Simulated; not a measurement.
# Charge states of Te_C in SiC

Te on a C site (Te_C) in SiC (P6₃mc), in a supercell of 108 atoms. The total energies were computed with PBEsol, at geometries from r²SCAN. Formation energies are given with chemical potentials of the pure elements. For C that is the C-rich limit. Other conditions shift all charge states alike, by an amount that depends on the compounds of Te too. Each straight piece belongs to one charge state, whose charge is the slope; dots mark the transition levels.

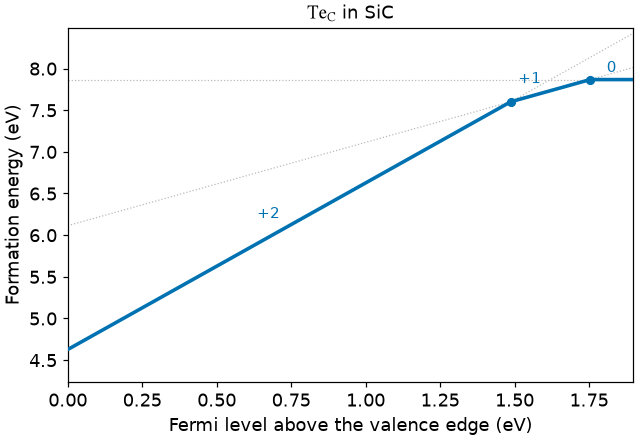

As the Fermi level rises through the gap, the lowest state goes +2 → +1 → 0. The transition levels are ε(+2/+1) = 1.49 eV and ε(+1/0) = 1.75 eV above the valence edge. ε(+1/0) lies so close to a band edge that a cell of 108 atoms can't tell it from a shallow level.

Charge states from +2 to −1 were run. In charge state −1 carriers would sit in a band of the host, so it is left out. Charged states carry corrections for the periodic images and the potential's zero, of up to 1.18 eV. The gap of 1.90 eV is that of PBEsol, which is as a rule too small; with a hybrid functional levels can move by several tenths of an eV too. The chemical potential of Te is that of the pure element; where a compound with the host's elements holds it more firmly, the true limit is lower, which raises all these energies alike and leaves the levels alone.

Measured cost of this study's runs, whether or not they are used above, all on 4 threads of Arm Neoverse V1, shared host:

| run | level | formula | atoms | charge | k-mesh | cutoff | wall time |
| --- | --- | --- | --- | --- | --- | --- | --- |
| SCF | PBEsol, spin-polarised | Si54TeC53 | 108 | -1 | 2×2×2 | 420 eV | 6.5 min |
| SCF | PBEsol | Si54TeC53 | 108 | 0 | 2×2×2 | 420 eV | 1.8 min |
| SCF | PBEsol, spin-polarised | Si54TeC53 | 108 | +1 | 2×2×2 | 420 eV | 5 min |
| SCF | PBEsol | Si54TeC53 | 108 | +2 | 2×2×2 | 420 eV | 1.9 min |
| SCF | PBEsol, spin-polarised | Si54TeC53 | 108 | 0 | 2×2×2 | 420 eV | 5.7 min |
| SCF | PBEsol | SiC | 108 | 0 | 2×2×2 | 420 eV | 97 s |
| SCF and bands | PBEsol | SiC | 12 | 0 | 10×10×2 | 420 eV | 46 s |
| place-levels (post-processing) | PBEsol | Si54TeC53 | 108 | 0 | – | – | 0.46 s |

Each time is that of one step. Some steps read the files of earlier runs, which need not all be listed here.
